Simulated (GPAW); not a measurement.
# Ti L₃ edge of TiSe2 (P-3m1): cell size and cost

How large a supercell does the Ti L₃ edge of TiSe2 (P-3m1) need, and what does it cost? The absorber has 6 Se at 2.55 Å (octahedral, site symmetry -3m).

The runs were made apart and are set side by side; the one with the holes farthest apart serves as the reference. All curves get a further Gaussian of 1.5 eV full width, so that line shapes and meshes matter less.

## 1. Cost and result by level

| run | hole distance (Å) | k mesh | core time | raw zero (eV) | zero less the added terms (eV) | r.m.s. from the reference after the best shift (%) |
| --- | --- | --- | --- | --- | --- | --- |
| GPAW PBE, 9 atoms | 6.0 | 5×6×6 | 18 min | 456.5 | 452.9 | 3 |
| GPAW PBE, 12 atoms | 7.0 | 5×5×5 | 48 min | 456.5 | 452.9 | - |

Times are from shared hosts. The zero: total-energy differences, less 3.6 eV, the free-atom term for the hole's spin and the L₂–L₃ mean; uncertain by a few eV.

```csv
E (eV),"GPAW PBE, 9 atoms","GPAW PBE, 12 atoms"
-2.0,0.04,0.03
-0.5,2.28,2.04
1.0,4.96,4.94
2.5,3.25,3.27
4.0,0.47,0.47
5.5,0.08,0.08
7.0,0.31,0.31
8.5,0.53,0.53
10.0,0.48,0.48
11.5,0.41,0.41
13.0,0.33,0.33
14.5,0.30,0.30
16.0,0.34,0.34
17.5,0.37,0.36
19.0,0.36,0.36
20.5,0.36,0.36
22.0,0.34,0.34
23.5,0.33,0.33
25.0,0.34,0.34
26.5,0.35,0.35
28.0,0.35,0.35
29.5,0.36,0.36
31.0,0.36,0.36
```

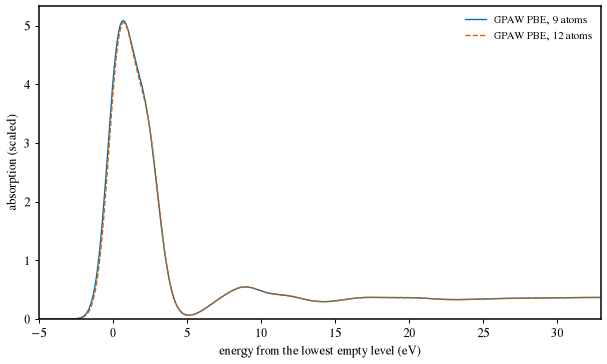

The spectra after the common broadening.

## 2. Reading

The smallest cell differs from the reference by 3 % r.m.s. after a shift of 0.0 eV at 0.37 of its cost, so it already gives the shape. Its highest intensity below 24 eV lies at 0.7 eV against 0.7 eV. Whether the reference itself is converged wasn't tested.

One-electron theory leaves out the 2p–3d multiplets that shape measured L edges of 3d elements, and the L₂ edge isn't added. Lifetime broadening is put in by hand, and intensities beyond about 20 eV depend on it. Meshes are coarse enough for small ripples in TiSe2 (P-3m1). Some cells keep the holes under 6.5 Å apart, so shapes are probably not fully converged. The structures are entries of the Crystallography Open Database, used as given.

Measured cost of this study's runs, whether or not they are used above (GPAW, PBE, TiSe2, cutoff 500 eV), all on 4 MPI ranks of Arm Neoverse V1, shared host:

| run | atoms | k-mesh | spectrum's k-mesh | empty bands | core hole | runs | wall time |
| --- | --- | --- | --- | --- | --- | --- | --- |
| SCF | 3 | 8×8×4 | – | – | – | 2 | 9.3 to 9.6 s each |
| SCF | 12 | 4×4×4 | – | – | – | 1 | 1.8 min |
| core-level spectrum | 12 | 4×4×4 | 5×5×5 | 177 | XCH | 1 | 12 min |
| SCF | 9 | 4×5×5 | – | – | – | 1 | 44 s |
| core-level spectrum | 9 | 4×5×5 | 5×6×6 | 134 | XCH | 1 | 4.4 min |

[Logs are printed without paths, hosts, clocks, repeated set-up lines and the standing remarks that a program may print on its own settings, such as how far it seeks lower states.]

[Hosts, paths, dates, database ids (printed as entryN), source tags and the programs' standing remarks are cut or masked in the printed files.]
